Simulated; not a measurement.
# Structure of MnGaGe

MnGaGe (space group P4/nmm, No. 129); a = 3.880 Å and c = 5.761 Å. The picture shows the structure after relaxing cell and atoms with PBEsol.

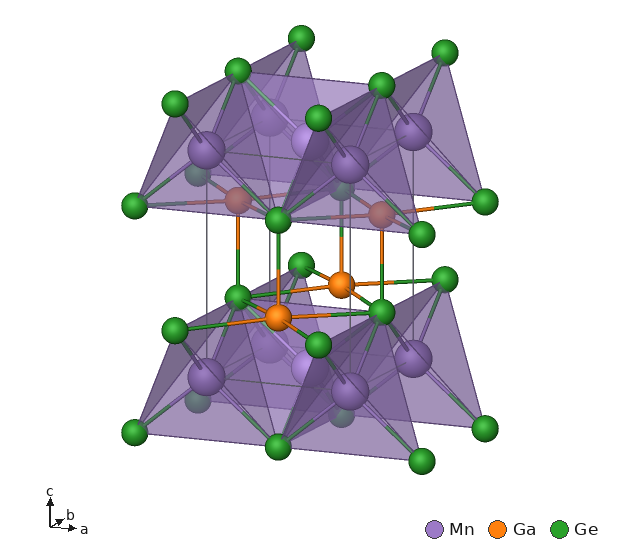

The Mn atoms sit inside the shaded polyhedra. The frame is the conventional cell. Atoms beyond the cell are drawn where they complete the neighbours of those inside.

Around each Mn lie four Ge, at the corners of a distorted tetrahedron, 2.51 Å away. Each Ga has five Ge neighbours, one at 2.48 Å and four at 2.75 Å, at the corners of a distorted square pyramid. The MnGe₄ tetrahedra share edges and corners with one another. The GaGe₅ square pyramids share edges and corners with one another. Each Ge is bound to five Ga and four Mn. The bonds link all atoms into one three-dimensional net.

With 2 formula units in a cell of 86.7 Å³ the density is 7.55 g/cm³. The run says nothing on whether this crystal structure is the stable one.

Measured cost: 4.3 min on 4 threads of Arm Neoverse V2, shared host (cell relaxation, PBEsol, spin-polarised, MnGaGe, 6 atoms, k-mesh 8×8×6, cutoff 1306.1 eV).
